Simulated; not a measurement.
# λ, α²F and ρ(T) of BiPd (P6_3/mmc), part 2 of 3

Wanted: the electron–phonon coupling λ, α²F(ω) and the phonon-limited resistivity of BiPd (P6_3/mmc), on meshes from cheap to dear.

DFT PBEsol, scalar-relativistic, plane waves, PAW; PAW set soft_1.

So far. Step 2 (Relaxing cell and atoms): The largest force is now zero by symmetry and the largest stress component 0.011 GPa. Step 3 (Tight relaxation): The largest force is now zero by symmetry and the largest stress component 0.0014 GPa, small enough for phonons. The relaxed cell has a = 4.258, c = 5.624 Å (conventional setting).

### 4. Coupling and resistivity: q 3×3×2, k 6×6×4, scattering 8×8×8

Phonons, couplings and the Boltzmann equation in one run.

input.yaml reads:

```yaml
crystal:
  lattice:
    - [4.2580210818, 0.0, 0.0]
    - [-2.1290105409, 3.6875544267, 0.0]
    - [0.0, 0.0, 5.6243426391]
  atoms:
    - { symbol: Bi, position: [0.3333333333, 0.6666666667, 0.25] }
    - { symbol: Bi, position: [0.6666666667, 0.3333333333, 0.75] }
    - { symbol: Pd, position: [0.0, 0.0, 0.0] }
    - { symbol: Pd, position: [0.0, 0.0, 0.5] }
kpoints:
  mp_grid: { grid: [6, 6, 4] }
hamiltonian:
  xc: pbesol
  pseudopotentials: { kind: paw, paw: { folder: soft_1 }, xc_functional: pbe }
scf:
  occupations: { method: methfessel_paxton, width: 0.2 }
output:
  eigenvalues: true
phonons:
  method: dfpt
  qmesh: [3, 3, 2]
  temperatures: { t_max: 1000, t_step: 50 }
  qpath:
    path:
      - [[0.0, 0.0, 0.0], [0.5, 0.0, 0.0], [0.33333333, 0.33333333, 0.0], [0.0, 0.0, 0.0], [0.0, 0.0, 0.5], [0.5, 0.0, 0.5], [0.33333333, 0.33333333, 0.5], [0.0, 0.0, 0.5]]
      - [[0.5, 0.0, 0.5], [0.5, 0.0, 0.0]]
    npoints: 6
  electrical_resistivity:
    mesh: [8, 8, 8]
    temperatures: [20.0, 50.0, 80.0, 100.0, 150.0, 200.0, 273.0, 300.0, 400.0, 500.0, 600.0, 800.0]
  superconductivity: { mesh: [8, 8, 8] }
```

Launch:

```bash
$ dft run input.yaml --threads 16 --pin off --max-ram 92160MiB --backend cuda --events-out ev --progress --plain --runs-dir out --max-vram 78GiB
```

Numbers of over 12 decimals in the logs are rounded to 6 here.

Log:

```text
Warning: phonons: the dynamical matrix that this run interpolates holds no multipole term above the dipole-dipole one, and a site of this crystal is no centre of inversion, so its interpolated transverse optical and acoustic branches and sound speeds can stay off near Gamma, and the density of states and the thermodynamics with them. What a run solves at a wave vector of phonons.qpoints, Gamma apart, where the deck admits one, is free of this, and under fd what a larger phonons.supercell samples
[...]
Crystal: 4 atoms, lattice volume = 88.312 Å³
Basis set: ecut = 420 eV, 1741 PW (Γ), exchange–correlation on 60×60×80 points (8 copies of the dense FFT grid, shifted against one another)
Bands: 40, of which v1, the nominal top of the filled ones, is band 33 counted from 1 (32 counted from 0)
Symmetry: 24 space group operations
k-points: 21 of 144
[...]
SCF iter   1: F=—  HF=-38309.262444 eV  |F-HF|=—  |Δ(HF+E_count)|=         —  Δρ=1.61e-1  dr2=3.37e1  ethr=3.10e-3  ⟨swp⟩=7.3  Hψ=3609  notcnv=0
[...]
SCF iter   3: F=—  HF=-38303.682587 eV  |F-HF|=—  |Δ(HF+E_count)|=    1.11e0  S|Δr|=    0.00e0  Δρ=1.19e-2  dr2=2.26e-1  ethr=3.10e-3  ⟨swp⟩=2.0  Hψ=1378  notcnv=0
[...]
SCF iter  10: F=-38303.638920 eV  HF=-38303.638920 eV  |F-HF|=0.00e0  |Δ(HF+E_count)|=  7.28e-11  S|Δr|=    0.00e0  Δρ=5.83e-8  dr2=1.82e-12  ethr=1.00e-12  ⟨swp⟩=6.9  Hψ=4039  notcnv=0
SCF 1 converged in 10 iterations: F = -38303.638920 eV  dr2 = 1.82e-12
[...]
SCF iter   1: F=—  HF=-38303.638920 eV  |F-HF|=—  |Δ(HF+E_count)|=         —  Δρ=1.71e-7  dr2=1.15e-11  ethr=8.79e-9  ⟨swp⟩=3.6  Hψ=5992  notcnv=0
eigensolver tolerance schedule: the retry pair's looser diagonalisation over-reported the residual by 503922.01 of it (diagonalisation noise at an unbounded share of the residual, at the tolerance the schedule requests for it); recorded, not acted on — ethr = c·dr2/N_el stays at c = 1.0e-1
[...]
SCF 2 converged in 3 iterations: F = -38303.638920 eV  dr2 = 2.24e-12
[...]
SCF 3 converged in 10 iterations: F = -38303.638920 eV  dr2 = 1.83e-12
[...]
SCF converged after 10 iterations
[...]
Hall coefficient in a weak field at 50 K (a third of the trace): -1.130e-10 m³/C (how far it moves between the two finest meshes is not known); by each state's relaxation time: -1.132e-10 m³/C; by a constant relaxation time: -1.091e-10 m³/C
  mean free path at 80 K (of a tensor a third of its trace): 41.9 nm by what each carries, 37.7 by the Fermi surface alone
[...]
the resistivity times a path that all electrons share, by the Fermi surface of the deck's mesh alone (a third of the trace): 1.046e-15 Ω·m²
  not converged in the mesh (λ; λ_tr; the resistivity at 20 K by 47.58 %; the resistivity at 50 K by 58.44 %; the resistivity at 80 K by 58.83 %; the resistivity at 100 K by 58.77 %; the resistivity at 150 K by 58.54 %; the resistivity at 200 K by 58.40 %; the resistivity at 273 K by 58.41 %; the resistivity at 300 K by 58.48 %; the resistivity at 400 K by 58.91 %; the resistivity at 500 K by 59.61 %; the resistivity [...]
  vibrations of 18 cells: unjudged by the run; compare a larger repeat
  the changes of the potential over all sites missed a rigid shift's by 0.00 % (the site terms' by 0.02 %)
  at the force constants' own smearing the fine mesh and the k-points of their solves give squared frequencies that differ by 8.9 % of the larger at the most, at (0, 0, -0.5)
--- Superconductivity: potentials and phonons of a 3×3×2 supercell ---
           mesh         λ    ħω_log (meV)  μ* declared at (meV)
          8×8×8    0.4562           8.333               10.304
          4×4×4    0.4429           8.574               10.368
  λ by the species' shares of the modes' patterns: Bi 0.2705, Pd 0.1857
  with the Fermi level up to 24.2 meV (the hardest mode) off, states and modes as they are: density of states 0.9889 to 1.0171 /eV of one spin and cell, λ 0.4562 to 0.4700
  transition temperature on the deck's mesh (K), isotropic and anisotropic, restricted to the Fermi surface (FSR) and over the full bandwidth (FBW), and the last with the density of states resolved in a narrower window:
        μ*   McMillan   Allen–Dynes      iso. FSR      iso. FBW    aniso. FSR    aniso. FBW  narrow window
      0.08      1.112         1.137         1.024         1.025         1.104         1.108          1.108
      0.10      0.796         0.811         0.710         0.711         0.782         0.785          0.785
      0.12      0.538         0.547         0.467         0.467         0.529         0.531          0.531
      0.13      0.431         0.438         0.369         0.369         0.426         0.428          0.428
      0.14      0.338         0.343         0.287         0.287         0.338         0.339          0.340
      0.16      0.193         0.196         0.162         0.162         0.202         0.203          0.203
      0.20      0.041         0.041    none_found    none_found    none_found    none_found     none_found
  none_found: no transition down to 0.1 K
  isotope coefficients −∂ln Tc/∂ln M under μ* = 0.13, the force constants as they are, of the isotropic transitions restricted to the Fermi surface and over the full bandwidth: Bi 0.205 and 0.205, Pd 0.089 and 0.089
  gaps at the Fermi level over the full bandwidth under μ* = 0.1, 0.196 K: 0.070 to 0.202 meV
[...]
not converged in the mesh (λ): between neighbouring meshes, the two finest first, λ moves by 2.92 % and the anisotropic transition temperature over the full bandwidth at μ* = 0.13 by 0.02 %; converged means that the two finest part by at most 2.00 % and 5.00 %
  vibrations of 18 cells: unjudged by the run; compare a larger repeat
[...]
```

Elapsed: 34 s, on 1 × NVIDIA GB200 with 16 threads of Arm Neoverse V2, shared host; peak memory 5.5 GiB; 3.6 min of CPU time.

Reading the cycles: dr2 is the Hartree energy of the density residual (eV), the measure of convergence; HF is the Harris–Foulkes estimate of the energy, which meets the free energy F at convergence.

This step gave:

```
zero point energy                                                              : 0.07400 eV/cell
share of imaginary modes in the plain interpolation between solved wavevectors : 0
highest frequency, solved or plainly interpolated                              : 193.4 cm⁻¹
Debye temperature (second moment)                                              : 199 K
resistivity at 300 K                                                           : 12.41 μΩ cm, mean of the axes
coupling constant λ                                                            : 0.4562
density of states at the Fermi level                                           : 0.989 states/eV a spin and cell
log mean phonon energy ħω_log                                                  : 8.333 meV
transport coupling constant λ_tr                                               : 0.4626, 0.4626, 0.4894 (xx, yy, zz)
Drude plasma energy                                                            : 6.641, 6.641, 6.74 eV (xx, yy, zz)
resistivity times mean free path                                               : 10.96, 10.96, 9.453 × 10⁻¹⁶ Ω m² (xx, yy, zz)
second-moment phonon energy ħω₂                                                : 10.30 meV
```

Some points of the scattering mesh along the symmetry lines, up to three branches each (those of largest λ), at most 39 rows; the frequencies are those of the scattering step, which can differ from the solved and plainly interpolated ones; single rows converge slowly. Mode couplings:

```
   q1    q2    q3  branch  ħω (meV)     λ_q  half width (meV)
0.375  0.25     0       1      5.76   0.126             0.013
0.375  0.25     0       2      6.69  0.0802            0.0111
0.375  0.25     0       3      7.16  0.0988            0.0157
    0     0  0.25       3      5.99   0.071           0.00791
    0     0  0.25       6     11.56  0.0609            0.0253
    0     0  0.25       9     13.94  0.0701            0.0423
0.375     0   0.5       1      6.43   0.048           0.00618
0.375     0   0.5       3      6.76  0.0637           0.00905
0.375     0   0.5       4      6.76  0.0637           0.00905
    0     0   0.5       1      6.54  0.0435           0.00577
    0     0   0.5       2      6.54  0.0435           0.00577
    0     0   0.5       3      6.54  0.0435           0.00577
  0.5     0     0       1      4.98  0.0668           0.00516
  0.5     0     0       2      5.67  0.0512           0.00512
  0.5     0     0       3      9.21  0.0687            0.0181
```

By its own test the run is not converged in the mesh. λ = 0.456 and 12.4 μΩ cm at 300 K. The run's own test puts 58 % between its two finest meshes on the component of the resistivity at 300 K that moves most, so it is not converged.

### 5. Resistivity: q 3×3×2, k 9×9×6, scattering 12×12×8

The next rung changes the k mesh of the density and its response; the scattering mesh, which samples the Fermi surface.

Edit input.yaml of step 4 so:

```diff
@@ -11,3 +11,3 @@
 kpoints:
-  mp_grid: { grid: [6, 6, 4] }
+  mp_grid: { grid: [9, 9, 6] }
 hamiltonian:
@@ -29,4 +29,4 @@
   electrical_resistivity:
-    mesh: [8, 8, 8]
+    mesh: [12, 12, 8]
     temperatures: [20.0, 50.0, 80.0, 100.0, 150.0, 200.0, 273.0, 300.0, 400.0, 500.0, 600.0, 800.0]
-  superconductivity: { mesh: [8, 8, 8] }
+  superconductivity: { mesh: [12, 12, 8] }
```

Log:

```text
[...]
Crystal: 4 atoms, lattice volume = 88.312 Å³
Basis set: ecut = 420 eV, 1741 PW (Γ), exchange–correlation on 60×60×80 points (8 copies of the dense FFT grid, shifted against one another)
Bands: 40, of which v1, the nominal top of the filled ones, is band 33 counted from 1 (32 counted from 0)
Symmetry: 24 space group operations
k-points: 48 of 486
[...]
0.20      0.081         0.082    none_found    none_found         0.102         0.103          0.102
  none_found: no transition down to 0.1 K
[...]
not converged in the mesh (λ, the transition temperature): between neighbouring meshes, the two finest first, λ moves by 14.92 % and the anisotropic transition temperature over the full bandwidth at μ* = 0.13 by 100.26 %; converged means that the two finest part by at most 2.00 % and 5.00 %
  vibrations of 18 cells: unjudged by the run; compare a larger repeat
[...]
[key lines of the parts left out:]
SCF converged after 12 iterations
```

The job ended after 42 s (1 × NVIDIA GB200 with 16 threads; peak memory 5.6 GiB; 4.9 min of CPU time).

Numbers from this step:

| Quantity | Value |
| --- | --- |
| zero point energy | 0.07248 eV/cell |
| highest frequency, solved or plainly interpolated | 195.9 cm⁻¹ |
| Debye temperature (second moment) | 196 K |
| resistivity at 300 K | 12.15 μΩ cm, mean of the axes |
| coupling constant λ | 0.4847 |
| density of states at the Fermi level | 0.9836 states/eV a spin and cell |
| log mean phonon energy ħω_log | 8.104 meV |
| transport coupling constant λ_tr | 0.4859, 0.4859, 0.5035 (xx, yy, zz) |
| Drude plasma energy | 7.059, 7.059, 6.6 eV (xx, yy, zz) |
| resistivity times mean free path | 9.793, 9.793, 10.36 × 10⁻¹⁶ Ω m² (xx, yy, zz) |
| second-moment phonon energy ħω₂ | 10.08 meV |

The Eliashberg function α²F has structure finer than the step of the table below, so its rows give means over 1 meV, whole bins alone (the curve runs from 0.095 to 24.1 meV). Peaks (meV: height): α²F 5.4: 0.333, 9.4: 0.262, 10.1: 0.198, 11.1: 0.451, 14.9: 0.262, 16.0: 0.181, 16.7: 0.183; α²F tr 5.4: 0.360, 9.4: 0.284, 10.1: 0.216, 11.1: 0.489, 14.9: 0.279, 16.0: 0.220, 16.7: 0.218.

Eliashberg function α²F against phonon energy; means over each step:

```
phonon energy (meV)      α²F   α²F tr
                  1   6.1e-4   1.6e-4
                  2  0.00579  0.00241
                  3   0.0189   0.0123
                  4   0.0454   0.0357
                  5    0.172    0.172
                  6    0.233    0.264
                  7    0.135    0.140
                  8    0.103    0.109
                  9    0.161    0.173
                 10    0.124    0.137
                 11    0.280    0.296
                 12   0.0561   0.0474
                 13    0.132    0.100
                 14    0.182    0.168
                 15    0.179    0.192
                 16    0.130    0.158
                 17    0.104    0.122
                 18   0.0251   0.0230
                 19   0.0216   0.0196
                 20   0.0205   0.0185
                 21   0.0208   0.0192
                 22   0.0216   0.0204
                 23   0.0288   0.0307
```

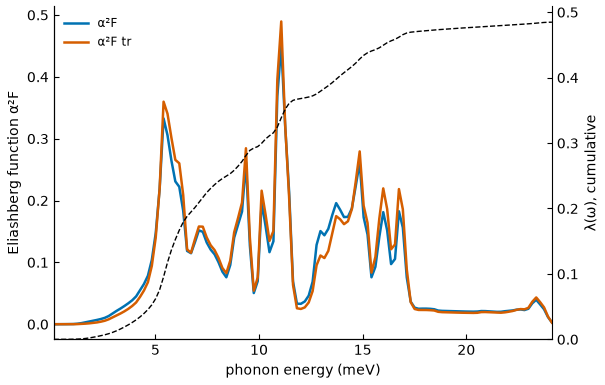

Eliashberg function α²F against phonon energy. The dashed line is the running λ.

By its own test the run is not converged in the mesh. λ = 0.485 and 12.2 μΩ cm at 300 K, against 0.456 and 12.4 in the run with q 3×3×2, k 6×6×4, scattering 8×8×8 (+6.2 % and -2.1 %). The run's own test puts 29 % between its two finest meshes on the component of the resistivity at 300 K that moves most, more than that change. By the run's own test λ moves by 15 % between its two finest scattering meshes.

### 6. Resistivity: q 3×3×2, k 9×9×6, scattering 18×18×12

The next rung changes the scattering mesh, which samples the Fermi surface.

Edit input.yaml of step 5 so:

```diff
@@ -29,4 +29,4 @@
   electrical_resistivity:
-    mesh: [12, 12, 8]
+    mesh: [18, 18, 12]
     temperatures: [20.0, 50.0, 80.0, 100.0, 150.0, 200.0, 273.0, 300.0, 400.0, 500.0, 600.0, 800.0]
-  superconductivity: { mesh: [12, 12, 8] }
+  superconductivity: { mesh: [18, 18, 12] }
```

Log:

```text
[...]
Crystal: 4 atoms, lattice volume = 88.312 Å³
Basis set: ecut = 420 eV, 1741 PW (Γ), exchange–correlation on 60×60×80 points (8 copies of the dense FFT grid, shifted against one another)
Bands: 40, of which v1, the nominal top of the filled ones, is band 33 counted from 1 (32 counted from 0)
Symmetry: 24 space group operations
k-points: 48 of 486
[...]
0.20      0.072         0.073    none_found    none_found    none_found    none_found     none_found
  none_found: no transition down to 0.1 K
[...]
not converged in the mesh (the transition temperature): between neighbouring meshes, the two finest first, λ moves by 1.73 % and the anisotropic transition temperature over the full bandwidth at μ* = 0.13 by 11.71 %; converged means that the two finest part by at most 2.00 % and 5.00 %
  vibrations of 18 cells: unjudged by the run; compare a larger repeat
[...]
[key lines of the parts left out:]
SCF converged after 12 iterations
```

Run time: 61 s. Hardware: 1 × NVIDIA GB200 with 16 threads; peak memory 5.7 GiB; 9.8 min of CPU time.

Numbers from this step:

```yaml
resistivity_at_300_k: 11.86 μΩ cm, mean of the axes
coupling_constant_lambda: 0.4798
density_of_states_at_the_fermi_level: 0.9925 states/eV a spin and cell
log_mean_phonon_energy_omega_log: 8.056 meV
transport_coupling_constant_lambda_tr: 0.4796, 0.4796, 0.4972 (xx, yy, zz)
drude_plasma_energy: 7.154, 7.154, 6.507 eV (xx, yy, zz)
resistivity_times_mean_free_path: 9.52, 9.52, 10.86 × 10⁻¹⁶ Ω m² (xx, yy, zz)
```

By its own test the run is not converged in the mesh. λ = 0.480 and 11.9 μΩ cm at 300 K, against 0.485 and 12.2 in the run with q 3×3×2, k 9×9×6, scattering 12×12×8 (-1.0 % and -2.4 %).

### 7. Resistivity: q 3×3×2, k 15×15×10, scattering 24×24×12

The next rung changes the k mesh of the density and its response; the scattering mesh, which samples the Fermi surface.

Edit input.yaml of step 6 so:

```diff
@@ -11,3 +11,3 @@
 kpoints:
-  mp_grid: { grid: [9, 9, 6] }
+  mp_grid: { grid: [15, 15, 10] }
 hamiltonian:
@@ -29,4 +29,4 @@
   electrical_resistivity:
-    mesh: [18, 18, 12]
+    mesh: [24, 24, 12]
     temperatures: [20.0, 50.0, 80.0, 100.0, 150.0, 200.0, 273.0, 300.0, 400.0, 500.0, 600.0, 800.0]
-  superconductivity: { mesh: [18, 18, 12] }
+  superconductivity: { mesh: [24, 24, 12] }
```

Log:

```text
[...]
Crystal: 4 atoms, lattice volume = 88.312 Å³
Basis set: ecut = 420 eV, 1741 PW (Γ), exchange–correlation on 60×60×80 points (8 copies of the dense FFT grid, shifted against one another)
Bands: 40, of which v1, the nominal top of the filled ones, is band 33 counted from 1 (32 counted from 0)
Symmetry: 24 space group operations
k-points: 162 of 2250
[...]
0.13      0.501         0.510         0.427         0.427         0.487         0.487          0.487
      0.14      0.400         0.407         0.337         0.337         0.392         0.392          0.392
      0.16      0.239         0.243         0.198         0.198         0.242         0.242          0.242
      0.20      0.059         0.059    none_found    none_found    none_found    none_found     none_found
  none_found: no transition down to 0.1 K
[...]
vibrations of 18 cells: unjudged by the run; compare a larger repeat
[...]
[key lines of the parts left out:]
SCF converged after 12 iterations
```

Wall time 1.8 min (1 × NVIDIA GB200 with 16 threads); peak memory 6.9 GiB.

Numbers from this step:

- zero point energy: 0.07312 eV/cell
- highest frequency, solved or plainly interpolated: 195.1 cm⁻¹
- Debye temperature (second moment): 197 K
- resistivity at 300 K: 11.68 μΩ cm, mean of the axes
- coupling constant λ: 0.4711
- density of states at the Fermi level: 0.9824 states/eV a spin and cell
- log mean phonon energy ħω_log: 8.061 meV
- transport coupling constant λ_tr: 0.4691, 0.4691, 0.4877 (xx, yy, zz)
- Drude plasma energy: 7.165, 7.165, 6.49 eV (xx, yy, zz)
- resistivity times mean free path: 9.512, 9.512, 11 × 10⁻¹⁶ Ω m² (xx, yy, zz)
- second-moment phonon energy ħω₂: 10.11 meV

Solved on the 3×3×2 mesh alone; all other wavevectors are interpolated. The phonon branches at the labelled points (cm⁻¹):

```
    point  branch 1  branch 2  branch 3  branch 4  branch 9  branch 10  branch 11  branch 12
        Γ         0         0         0        91       103        142        142        189
        M        40        40        72        75       123        126        136        193
        K        45        45        64        64       123        134        134        195
        Γ         0         0         0        91       103        142        142        189
        A        51        51        51        51       125        125        138        138
        L        53        53        55        55       128        128        151        151
        H        54        54        79        79       126        126        149        149
        A        51        51        51        51       125        125        138        138
jump to L        53        53        55        55       128        128        151        151
        M        40        40        72        75       123        126        136        193
```

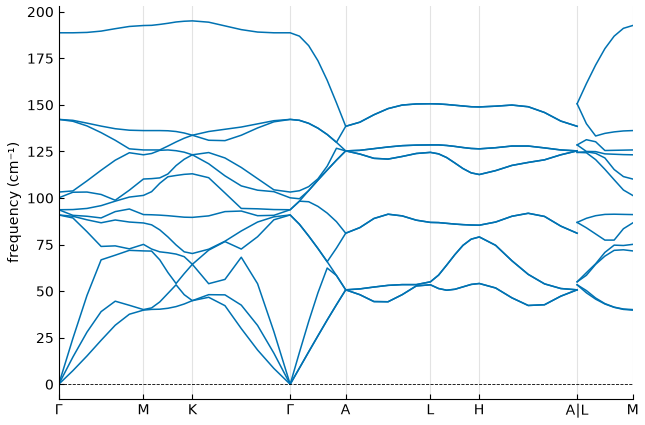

Phonon branches along the path.

By its own test the run is not converged in the mesh. λ = 0.471 and 11.7 μΩ cm at 300 K, against 0.480 and 11.9 in the run with q 3×3×2, k 9×9×6, scattering 18×18×12 (-1.8 % and -1.5 %). The run's own test puts 8 % between its two finest meshes on the component of the resistivity at 300 K that moves most, more than that change.

[end of part 2 of 3]

[Logs are printed without paths, hosts, clocks, repeated set-up lines and the standing remarks that a program may print on its own settings, such as how far it seeks lower states.]

[Hosts, paths, dates, database ids (printed as entryN), source tags and the programs' standing remarks are cut or masked in the printed files.]
